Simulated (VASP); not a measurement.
**MgO (Periclase): what each functional gives, and what it costs**

How far up the ladder of functionals must one climb to get the gap of MgO (Periclase) right? The levels: LDA, PBEsol, PBE, r2SCAN, TB-mBJ, BLYP, TPSS, HSE06, HSEsol, B3LYP, PBE-EpsX and r2SCANh. LASPH is on for some levels and off for others; the table marks which. The start is a cell from a database of measured crystal structures.

Main program and level: VASP 6.6.1; LDA; plane waves and PAW (Mg, O), in the first sound run; inputs show where later runs differ.

**What experiment says.**

“Electronic structure of alkaline earth and post-transition metal oxides” (2009, arxiv:0908.1581) quotes from earlier work for MgO, rocksalt (bulk crystal): band gap (literature experimental gap) 7.83 eV [Literature value based on experiment; other listed experimental values range from 7.7 to …].

The database entry behind the starting cell differs from later determinations by our own check (about 0.1 % long), so it need not match the best structure at ambient conditions.

**1. The structure**

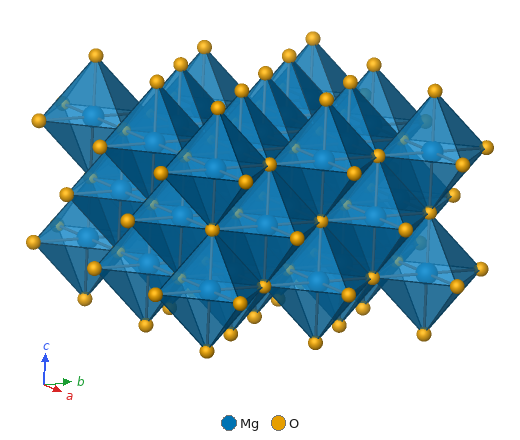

Start, viewed from a free direction; magnesium blue, oxygen orange. 2×2×1 cells are drawn. This picture shows the conventional cell, with its axes. Some periodic images of atoms are drawn too.

**2. Bands with LDA**

Levels along the symmetry lines show where the bands peak and cross; KPOINTS_OPT computes them in the converged potential. LDA, the lowest rung, knows the local density alone.

Input file INCAR:

```
SYSTEM = MgO
PREC = Accurate
ENCUT = 520
EDIFF = 1E-06
NELM = 100
ISMEAR = 0
SIGMA = 0.02
LREAL = .FALSE.
ALGO = Normal
GGA = CA
NBANDS = 16
LORBIT = 11
LWAVE = .FALSE.
LCHARG = .FALSE.
KPAR = 4
```

Input file POSCAR:

```
MgO
1.0
    0.0000000000      2.1085000000      2.1085000000
    2.1085000000      0.0000000000      2.1085000000
    2.1085000000      2.1085000000      0.0000000000
Mg O
1 1
Direct
    0.0000000000      0.0000000000      0.0000000000
    0.5000000000      0.5000000000      0.5000000000
```

Input file KPOINTS:

```
Automatic mesh
0
Gamma
6 6 6
0 0 0
```

Input file KPOINTS_OPT:

```
Line mode
16
Line-mode
Reciprocal
  0.00000000   0.00000000   0.00000000 GAMMA
  0.50000000   0.00000000   0.50000000 X

  0.50000000   0.00000000   0.50000000 X
  0.50000000   0.25000000   0.75000000 W

  0.50000000   0.25000000   0.75000000 W
  0.37500000   0.37500000   0.75000000 K

  0.37500000   0.37500000   0.75000000 K
  0.00000000   0.00000000   0.00000000 GAMMA

  0.00000000   0.00000000   0.00000000 GAMMA
  0.50000000   0.50000000   0.50000000 L

  0.50000000   0.50000000   0.50000000 L
  0.62500000   0.25000000   0.62500000 U

  0.62500000   0.25000000   0.62500000 U
  0.50000000   0.25000000   0.75000000 W

  0.50000000   0.25000000   0.75000000 W
  0.50000000   0.50000000   0.50000000 L

  0.50000000   0.50000000   0.50000000 L
  0.37500000   0.37500000   0.75000000 K

  0.62500000   0.25000000   0.62500000 U
  0.50000000   0.00000000   0.50000000 X
```

The projector-augmented-wave data sets are Mg and O (PBE family, release 64).

Run with:

```sh
$ mpirun -np 4 vasp_std
```

Numbers of over 12 decimals in the logs are rounded to 6 here.

The log of the run:

```text
[banner, memory and clock lines left out]
running    4 mpi-ranks, on    1 nodes
 distrk:  each k-point on    1 cores,    4 groups
 distr:  one band on    1 cores,    1 groups

 POSCAR found type information on POSCAR MgO
 POSCAR found :  2 types and       2 ions
|                                                                             |
|               ----> ADVICE to this user running VASP <----                  |
|                                                                             |
|     You enforced a specific xc type in the INCAR file but a different       |
|     [... a line on the potential file left out ...]
|     I HOPE YOU KNOW WHAT YOU ARE DOING!                                     |
|                                                                             |

 LDA part: xc-table for (Slater(with rela. corr.)+CA(PZ))
 , standard interpolation
 POSCAR, INCAR and KPOINTS ok, starting setup
 FFT: planning ... GRIDC
 FFT: planning ... GRID_SOFT
 FFT: planning ... GRID
 WAVECAR not read
 entering main loop
       N       E                     dE             d eps       ncg     rms          rms(c)
DAV:   1     0.120056611814E+02    0.12006E+02   -0.42800E+03   592   0.440E+02
DAV:   2    -0.142431036839E+02   -0.26249E+02   -0.25652E+02   696   0.112E+02
DAV:   3    -0.147252687859E+02   -0.48217E+00   -0.48195E+00   600   0.117E+01
DAV:   4    -0.147262264854E+02   -0.95770E-03   -0.95769E-03   696   0.585E-01
DAV:   5    -0.147262291550E+02   -0.26696E-05   -0.26697E-05   576   0.282E-02    0.664E+00
DAV:   6    -0.133632502497E+02    0.13630E+01   -0.67411E+00   568   0.104E+01    0.216E+00
DAV:   7    -0.133298725543E+02    0.33378E-01   -0.66818E-02   568   0.156E+00    0.131E+00
DAV:   8    -0.133074052088E+02    0.22467E-01   -0.36749E-02   568   0.135E+00    0.329E-01
DAV:   9    -0.133064878011E+02    0.91741E-03   -0.11353E-03   632   0.189E-01    0.148E-01
DAV:  10    -0.133063092526E+02    0.17855E-03   -0.33455E-04   592   0.119E-01    0.965E-03
DAV:  11    -0.133063080543E+02    0.11984E-05   -0.11134E-05   640   0.156E-02    0.383E-03
DAV:  12    -0.133063079761E+02    0.78201E-07   -0.28390E-07   336   0.330E-03
   1 F= -.13306308E+02 E0= -.13306308E+02  d E =-.429578E-39
 Start KPOINTS_OPT (optional k-point list driver)
k-point batch [1-16\160]
       N       E                     dE             ncg
DAV:   1     0.194173485451E+03   -0.34065E+04      560
DAV:   2    -0.270486843297E+03   -0.46466E+03      688
DAV:   3    -0.281142616023E+03   -0.10656E+02      608
DAV:   4    -0.281163319609E+03   -0.20704E-01      688
DAV:   5    -0.281163381637E+03   -0.62028E-04      592
DAV:   6    -0.281163381876E+03   -0.23890E-06      640
[...]
k-point batch [145-160\160]
       N       E                     dE             ncg
DAV:   1     0.106120495382E+03   -0.59007E+04      544
DAV:   2    -0.352285332326E+03   -0.45841E+03      680
DAV:   3    -0.361643797219E+03   -0.93585E+01      680
DAV:   4    -0.361665609053E+03   -0.21812E-01      664
DAV:   5    -0.361665674248E+03   -0.65195E-04      672
DAV:   6    -0.361665674471E+03   -0.22260E-06      608
```

It took 16 s on 4 MPI ranks of AMD EPYC 7R43, shared host; peak memory 0.41 GiB.

Lines that name or quote the potential files are left out of all logs, and their timing lines are given in words.

Parts of OUTCAR (step 2):

```text
ion  position               nearest neighbor table
   1  0.000  0.000  0.000-   2 2.11   2 2.11   2 2.11   2 2.11   2 2.11   2 2.11
   2  0.500  0.500  0.500-   1 2.11   1 2.11   1 2.11   1 2.11   1 2.11   1 2.11

  LATTYP: Found a face centered cubic cell.
 ALAT       =     4.2170000000

 Subroutine GETGRP returns: Found 48 space group operations
 (whereof 48 operations were pure point group operations)

The static configuration has the point symmetry O_h .

 Found     16 irreducible k-points:

   k-points           NKPTS =     16   k-points in BZ     NKDIM =     16   number of bands    NBANDS=     16

   dimension x,y,z NGX =    24 NGY =   24 NGZ =   24
   dimension x,y,z NGXF=    48 NGYF=   48 NGZF=   48

   ENCUT  =  520.0 eV  38.22 Ry    6.18 a.u.   5.54  5.54  5.54*2*pi/ulx,y,z

   NELECT =       8.0000    total number of electrons

 k-points in reciprocal lattice and weights: Automatic mesh
   0.00000000  0.00000000  0.00000000       0.005
   0.16666667  0.00000000  0.00000000       0.037
   0.33333333  0.00000000  0.00000000       0.037
   0.50000000  0.00000000  0.00000000       0.019
   0.16666667  0.16666667  0.00000000       0.028
   0.33333333  0.16666667  0.00000000       0.111
   0.50000000  0.16666667  0.00000000       0.111
  -0.33333333  0.16666667  0.00000000       0.111
  -0.16666667  0.16666667  0.00000000       0.056
[...]
-0.33333333  0.33333333  0.16666667       0.111
  -0.33333333  0.50000000  0.16666667       0.056

 average (electrostatic) potential at core
       1 -34.4825       2 -69.5282

 E-fermi :   2.9777

 k-point     1 :       0.0000    0.0000    0.0000
  band No.  band energies     occupation
      1     -14.1823      2.00000
      2       2.7967      2.00000
      3       2.7967      2.00000
      4       2.7967      2.00000
      5       7.4396      0.00000
      6      18.3080      0.00000
      7      18.3080      0.00000
      8      18.3080      0.00000
      9      22.3109      0.00000
    ...

 k-point     2 :       0.1667    0.0000    0.0000
  band No.  band energies     occupation
      1     -13.8885      2.00000
      2       1.2738      2.00000
      3       2.6197      2.00000
      4       2.6197      2.00000
      5       8.8455      0.00000
      6      16.0150      0.00000
      7      18.8762      0.00000
      8      18.8762      0.00000
      9      22.6637      0.00000
    ...

 k-point     3 :       0.3333    0.0000    0.0000
  band No.  band energies     occupation
      1     -13.2236      2.00000
      2      -0.9160      2.00000
      3       2.2891      2.00000
      4       2.2891      2.00000
      5      10.3153      0.00000
      6      14.8887      0.00000
      7      19.0669      0.00000
      8      19.0669      0.00000
      9      23.3524      0.00000
    ...

  Total       -0.7508022     -0.7508022     -0.7508022     -0.0000000      0.0000000     -0.0000000
  in kB      -64.1630975    -64.1630975    -64.1630975     -0.0000000      0.0000000     -0.0000000
  external PRESSURE =     -64.1630975 kB  Pullay stress =       0.0000000 kB

  energy-cutoff  :      520.00
  volume of cell :       18.75
      direct lattice vectors                 reciprocal lattice vectors
     0.000000000  2.108500000  2.108500000    -0.237135404  0.237135404  0.237135404
     2.108500000  0.000000000  2.108500000     0.237135404 -0.237135404  0.237135404
     2.108500000  2.108500000  0.000000000     0.237135404  0.237135404 -0.237135404

 POSITION                                       TOTAL-FORCE (eV/Angst)
 -----------------------------------------------------------------------------------
      0.00000      0.00000      0.00000         0.000000      0.000000      0.000000
      2.10850      2.10850      2.10850        -0.000000     -0.000000     -0.000000
 -----------------------------------------------------------------------------------
    total drift:                               -0.000000     -0.000000      0.000000

  FREE ENERGIE OF THE ION-ELECTRON SYSTEM (eV)
  ---------------------------------------------------
  free  energy   TOTEN  =       -13.3063079761 eV

  energy  without entropy=      -13.3063079761  energy(sigma->0) =      -13.30630798

 total charge
# of ion       s       p       d       tot
------------------------------------------
    1        0.152   0.183   0.082   0.416
    2        1.528   3.532   0.000   5.060
--------------------------------------------------
tot          1.680   3.715   0.082   5.477

[... 3 further parts left out ...]
```

The PAW data sets were made with PBE, though LDA sets exist; this is a small mismatch. At this level the cell is under a tension of 6.4 GPa, so at these settings it is away from equilibrium.

This step gave:

```yaml
scf_cycles: 12
electrons: 8
bands: 16
irreducible_k_points: 16
symmetry_operations: 48
free_energy_toten: -13.31 eV
fermi_energy: 2.978 eV
pressure: -6.416 GPa
metallic: no
least_gap_on_mesh_and_path: 4.643 eV
least_direct_gap_on_mesh_and_path: 4.643 eV
valence_top_at_k: 0, 0, 0
conduction_bottom_at_k: 0, 0, 0
least_direct_gap_at_k: 0, 0, 0
```

Electronic bands along the path, in eV, zero at the valence-band top; v1 is the highest filled band, c1 the lowest empty one:

```tsv
point	v3	v2	v1	c1	c2
Γ	0.00	0.00	0.00	4.64	15.51
X	-4.14	-1.37	-1.37	8.89	9.70
W	-3.00	-3.00	-1.80	11.43	11.43
K	-3.54	-2.75	-1.16	9.87	11.50
Γ	0.00	0.00	0.00	4.64	15.51
L	-4.68	-0.66	-0.66	7.73	12.37
U	-3.54	-2.75	-1.16	9.87	11.50
W	-3.00	-3.00	-1.80	11.43	11.43
L	-4.68	-0.66	-0.66	7.73	12.37
K	-3.54	-2.75	-1.16	9.87	11.50
jump to U	-3.54	-2.75	-1.16	9.87	11.50
X	-4.14	-1.37	-1.37	8.89	9.70
```

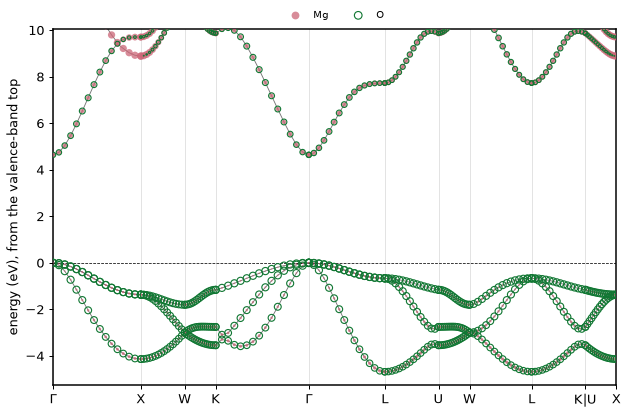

Electronic bands along the path; dots are coloured as in the legend, and their area grows with the weight.

The gap is 4.64 eV, direct at Γ. The gap lies -3.19 eV from the measured 7.83 eV.

**3. Bands with PBEsol**

This step: PBEsol; plane waves and PAW (Mg, O) (VASP 6.6.1).

PBEsol restores the gradient expansion of exchange and is tuned for the cells of solids.

Changes to INCAR since step 2:

```diff
@@ -9,3 +9,3 @@
 ALGO = Normal
-GGA = CA
+GGA = PS
 NBANDS = 16
```

POSCAR is that of step 2.

KPOINTS is that of step 2.

KPOINTS_OPT is that of step 2.

Run with:

```sh
$ mpirun -np 4 vasp_std
```

The log of the run:

```text
[banner, memory and clock lines left out]
running    4 mpi-ranks, on    1 nodes
 distrk:  each k-point on    1 cores,    4 groups
 distr:  one band on    1 cores,    1 groups

 POSCAR found type information on POSCAR MgO
 POSCAR found :  2 types and       2 ions
 [... a notice as in an earlier step ...]

 LDA part: xc-table for (Slater+PW92), standard interpolation
 POSCAR, INCAR and KPOINTS ok, starting setup
 FFT: planning ... GRIDC
 FFT: planning ... GRID_SOFT
 FFT: planning ... GRID
 WAVECAR not read
 entering main loop
       N       E                     dE             d eps       ncg     rms          rms(c)
DAV:   1     0.130050208991E+02    0.13005E+02   -0.42911E+03   592   0.441E+02
DAV:   2    -0.134097348707E+02   -0.26415E+02   -0.25816E+02   696   0.112E+02
DAV:   3    -0.138962096455E+02   -0.48647E+00   -0.48626E+00   600   0.118E+01
DAV:   4    -0.138971841019E+02   -0.97446E-03   -0.97445E-03   688   0.590E-01
DAV:   5    -0.138971868453E+02   -0.27434E-05   -0.27434E-05   576   0.285E-02    0.666E+00
DAV:   6    -0.125461882368E+02    0.13510E+01   -0.65179E+00   560   0.103E+01    0.214E+00
DAV:   7    -0.125262297698E+02    0.19958E-01   -0.58449E-02   576   0.152E+00    0.133E+00
DAV:   8    -0.125127733626E+02    0.13456E-01   -0.28510E-02   552   0.132E+00    0.311E-01
DAV:   9    -0.125120484466E+02    0.72492E-03   -0.10162E-03   640   0.170E-01    0.148E-01
DAV:  10    -0.125119330496E+02    0.11540E-03   -0.34981E-04   624   0.113E-01    0.742E-03
DAV:  11    -0.125119351339E+02   -0.20843E-05   -0.88557E-06   616   0.146E-02    0.396E-03
DAV:  12    -0.125119353640E+02   -0.23000E-06   -0.21515E-07   384   0.283E-03
   1 F= -.12511935E+02 E0= -.12511935E+02  d E =-.205389E-14
 Start KPOINTS_OPT (optional k-point list driver)
k-point batch [1-16\160]
       N       E                     dE             ncg
DAV:   1     0.221112779165E+03   -0.33796E+04      560
DAV:   2    -0.246397060249E+03   -0.46751E+03      680
DAV:   3    -0.257123748203E+03   -0.10727E+02      600
DAV:   4    -0.257144809273E+03   -0.21061E-01      688
DAV:   5    -0.257144872887E+03   -0.63614E-04      600
DAV:   6    -0.257144873135E+03   -0.24763E-06      624
[...]
k-point batch [145-160\160]
       N       E                     dE             ncg
DAV:   1     0.132060103866E+03   -0.58748E+04      544
DAV:   2    -0.328627084853E+03   -0.46069E+03      688
DAV:   3    -0.337973369619E+03   -0.93463E+01      680
DAV:   4    -0.337995354390E+03   -0.21985E-01      664
DAV:   5    -0.337995422060E+03   -0.67670E-04      680
DAV:   6    -0.337995422296E+03   -0.23658E-06      616
```

It took 15 s on 4 MPI ranks; peak memory 0.42 GiB; 57 s of CPU time.

From OUTCAR (step 3):

```text
The static configuration has the point symmetry O_h .

 Found     16 irreducible k-points:

   NELECT =       8.0000    total number of electrons

 E-fermi :   3.1418

 k-point     1 :       0.0000    0.0000    0.0000
  band No.  band energies     occupation
      1     -14.1461      2.00000
      2       3.0417      2.00000
      3       3.0417      2.00000
      4       3.0417      2.00000
      5       7.6417      0.00000
      6      18.6537      0.00000
      7      18.6537      0.00000
      8      18.6537      0.00000
      9      22.4869      0.00000
    ...

 k-point     2 :       0.1667    0.0000    0.0000
  band No.  band energies     occupation
      1     -13.8593      2.00000
      2       1.5115      2.00000
      3       2.8656      2.00000
      4       2.8656      2.00000
      5       9.0709      0.00000
      6      16.3139      0.00000
      7      19.2272      0.00000
      8      19.2272      0.00000
      9      23.0779      0.00000
    ...

  Total       -0.0978638     -0.0978638     -0.0978638     -0.0000000     -0.0000000      0.0000000
  in kB       -8.3633843     -8.3633843     -8.3633843     -0.0000000     -0.0000000      0.0000000
  external PRESSURE =      -8.3633843 kB  Pullay stress =       0.0000000 kB

 POSITION                                       TOTAL-FORCE (eV/Angst)
 -----------------------------------------------------------------------------------
      0.00000      0.00000      0.00000        -0.000000     -0.000000     -0.000000
      2.10850      2.10850      2.10850         0.000000      0.000000      0.000000
 -----------------------------------------------------------------------------------
    total drift:                               -0.000000     -0.000000      0.000000

  FREE ENERGIE OF THE ION-ELECTRON SYSTEM (eV)
  ---------------------------------------------------
  free  energy   TOTEN  =       -12.5119353640 eV

  energy  without entropy=      -12.5119353640  energy(sigma->0) =      -12.51193536

 total charge
# of ion       s       p       d       tot
------------------------------------------
    1        0.149   0.180   0.079   0.409
    2        1.537   3.539   0.000   5.076
--------------------------------------------------
tot          1.687   3.719   0.079   5.485

[... 8 parts as in an earlier step ...]

[... 5 further parts left out ...]
```

The PAW data sets were made with PBE, which is usual practice but a small mismatch for other functionals.

Numbers from this step:

* free energy (TOTEN): -12.51 eV
* Fermi energy: 3.142 eV
* pressure: -0.8363 GPa
* least gap on mesh and path: 4.6 eV
* least direct gap on mesh and path: 4.6 eV

The electronic bands at the labelled points (eV, zero at the valence-band top; v1 is the highest filled band, c1 the lowest empty one):

```tsv
point	v3	v2	v1	c1	c2
Γ	0.00	0.00	0.00	4.60	15.61
X	-4.13	-1.36	-1.36	8.92	9.84
W	-2.99	-2.99	-1.79	11.47	11.47
K	-3.54	-2.74	-1.16	9.91	11.65
Γ	0.00	0.00	0.00	4.60	15.61
L	-4.67	-0.66	-0.66	7.72	12.46
U	-3.54	-2.74	-1.16	9.91	11.65
W	-2.99	-2.99	-1.79	11.47	11.47
L	-4.67	-0.66	-0.66	7.72	12.46
K	-3.54	-2.74	-1.16	9.91	11.65
jump to U	-3.54	-2.74	-1.16	9.91	11.65
X	-4.13	-1.36	-1.36	8.92	9.84
```

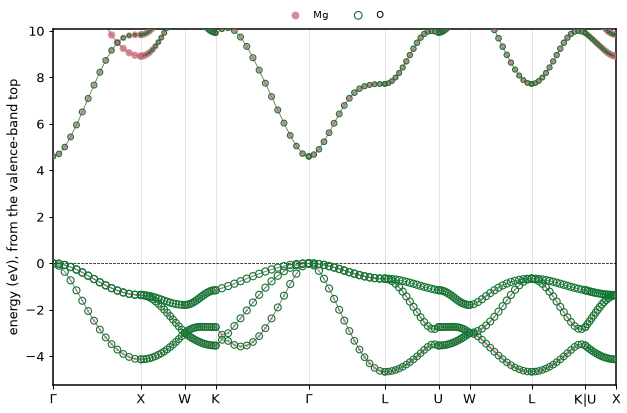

Electronic bands along the path; dots are coloured as in the legend, and their area grows with the weight.

The gap is 4.60 eV, direct at Γ. Against LDA that is -0.04 eV; the cost is about the same. The gap lies -3.23 eV from the measured 7.83 eV.

(Part 1 of 5 ends here.)

[Lines on the potential files, build, host, timing and source positions are cut from VASP's logs without a mark.]

[Logs are printed without paths, hosts, clocks, repeated set-up lines and the standing remarks that a program may print on its own settings, such as how far it seeks lower states.]

[Hosts, paths, dates, database ids (printed as entryN), source tags and the programs' standing remarks are cut or masked in the printed files.]

[A measured line is paired with the nearest computed mode of its activity, which favours agreement.]

[In band tables of VASP the shares of atoms and orbitals are scaled to a sum of 1 inside the atoms' spheres.]
